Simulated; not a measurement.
# Run report: C2H3ClO2S (charge +5), single-point calculation

C2H3ClO2S, charge +5, multiplicity 2, computed with UKS BLYP-d3bj/def2-SVPD.

Some settings of this run were made unusual or wrong on purpose. The geometry comes from this level: PBE0-D4/def2-TZVP. Figures and captions count atoms from 1; the log counts them from 0 in places.

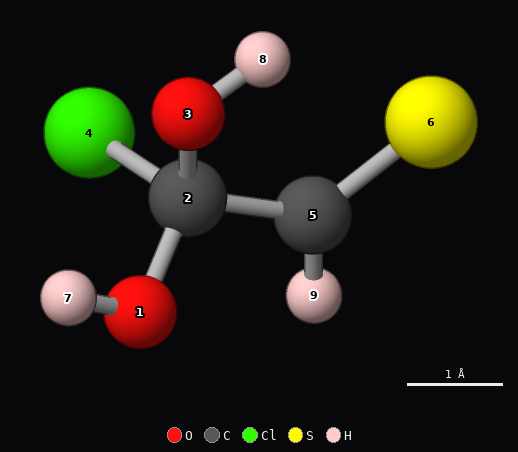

Fig. 1: The input geometry (ball-and-stick view, seen at a tilt; atoms are numbered from 1 in the order of the input). Bond lengths as drawn: C–C 1.51 Å, C–Cl 1.88 Å, C–H 1.09 Å, C–O 1.34 to 1.35 Å, C–S 1.60 Å and H–O 0.96 to 0.98 Å.

## Input
```yaml
crystal:
  periodic: [false, false, false]
  atoms:
    - {symbol: O, position_ang: [1.126633, -0.991142, -0.514414]}
    - {symbol: C, position_ang: [-0.005523, -0.343704, -0.150080]}
    - {symbol: O, position_ang: [-0.612584, -0.924836, 0.899661]}
    - {symbol: Cl, position_ang: [-1.186080, -0.306981, -1.616820]}
    - {symbol: C, position_ang: [0.268745, 1.129045, -0.003954]}
    - {symbol: S, position_ang: [-0.359840, 2.010962, 1.176586]}
    - {symbol: H, position_ang: [0.966351, -1.940394, -0.449835]}
    - {symbol: H, position_ang: [-1.031296, -0.210108, 1.418014]}
    - {symbol: H, position_ang: [0.922096, 1.530958, -0.776357]}
basis:
  gaussian: {orbitals: def2-SVPD}
total_charge: 5
magnetization: {spin_polarized: true, initial_magnetization: 1}
hamiltonian: {xc: {name: BLYP}, dispersion: d3bj}
accuracy: high
output: {forces: true}
```

Hardware: 4 threads of Arm Neoverse V2, 23 GiB of memory available, shared host.

Run as:
```bash
dft run in.yaml --threads 4 --pin off --events-out ev --progress --plain --max-ram 10444MiB
```

## Log
```
Functional definition: BLYP
  name "BLYP"
  cite "Becke, Phys. Rev. A 38, 3098 (1988) doi:10.1103/PhysRevA.38.3098"
  cite "Lee, Yang & Parr, Phys. Rev. B 37, 785 (1988) doi:10.1103/PhysRevB.37.785"
  parameter beta = 0.0042
  parameter a = 0.04918
  parameter b = 0.132
  parameter c = 0.2533
  parameter d = 0.349
  exchange = b88_x(beta = beta)
  correlation = lyp_c(a = a, b = b, c = c, d = d)
3227 factors; integrals over basis functions are off by at most 3.6e-9 eV
mean field evaluation 1: about -29284.5756 eV, gradient 1.8e2 eV
mean field evaluation 2: about -27580.6836 eV, gradient 4.0e2 eV
mean field evaluation 4: about -28678.2058 eV, gradient 3.7e2 eV
mean field evaluation 8: about -29373.8342 eV, gradient 9.8e1 eV
mean field evaluation 16: about -29450.8504 eV, gradient 5.9e-1 eV
mean field evaluation 32: about -29440.9882 eV, gradient 2.9e1 eV
mean field evaluation 64: about -29450.7203 eV, gradient 9.7e-6 eV
mean field evaluation 96: about -29450.8989 eV, gradient 6.3e-1 eV
mean field evaluation 128: about -29449.4529 eV, gradient 4.1e0 eV
mean field evaluation 160: about -29450.8226 eV, gradient 8.5e-1 eV
mean field -29450.91448439 eV, -1082.3011447545 hartree, gradient 1.2e-8 eV, S^2 1.655608; 12 other end points of the search recorded, 0 dependent functions left out
the calculation of the forces begins
reference -29450.91454844 eV, -1082.3011471083 hartree; 30, 29 occupied and 134, 135 virtual orbitals, 3227 factors
Total energy: -29451.46303777 eV, -1082.3213037194 hartree
Atom 0 at     1.126633    -0.991142    -0.514414 Å, force     1.297840     1.688804    -1.082642 eV/Å
Atom 1 at    -0.005523    -0.343704    -0.150080 Å, force     0.711341    -0.531344     0.600419 eV/Å
Atom 2 at    -0.612584    -0.924836     0.899661 Å, force    -0.257308    -1.671469    -0.450045 eV/Å
Atom 3 at    -1.186080    -0.306981    -1.616820 Å, force    -2.268587    -0.904147    -2.815420 eV/Å
Atom 4 at     0.268745     1.129045    -0.003954 Å, force    -1.172767     1.131374     1.895180 eV/Å
Atom 5 at    -0.359840     2.010962     1.176586 Å, force     0.308765     4.364230     1.561420 eV/Å
Atom 6 at     0.966351    -1.940394    -0.449835 Å, force     1.013344    -4.906615     0.023604 eV/Å
Atom 7 at    -1.031296    -0.210108     1.418014 Å, force    -1.900480    -0.945418     2.298730 eV/Å
Atom 8 at     0.922096     1.530958    -0.776357 Å, force     2.267852     1.774586    -2.031247 eV/Å
Dipole moment:     0.109715     0.673938     0.293181 e Å
```

## What the run reported

- outcome: converged
- total energy: −29451.4630 eV
- mean-field energy: −29450.9145 eV
- dispersion energy: −0.5485 eV
- ⟨S²⟩: 1.656
- SCF solution under orbital rotations: stable
- largest force (length of the vector): 5.010 eV/Å
- wall time: 53 s (CPU time 3.4 min)
- peak memory: 0.93 GiB

## Diagnosis

A setting was made wrong on purpose: charge. The run converged all the same; its numbers are those of the faulty input and shouldn't be used. ⟨S²⟩ is 1.66 against 0.75 for a pure state: the solution is spin-contaminated.
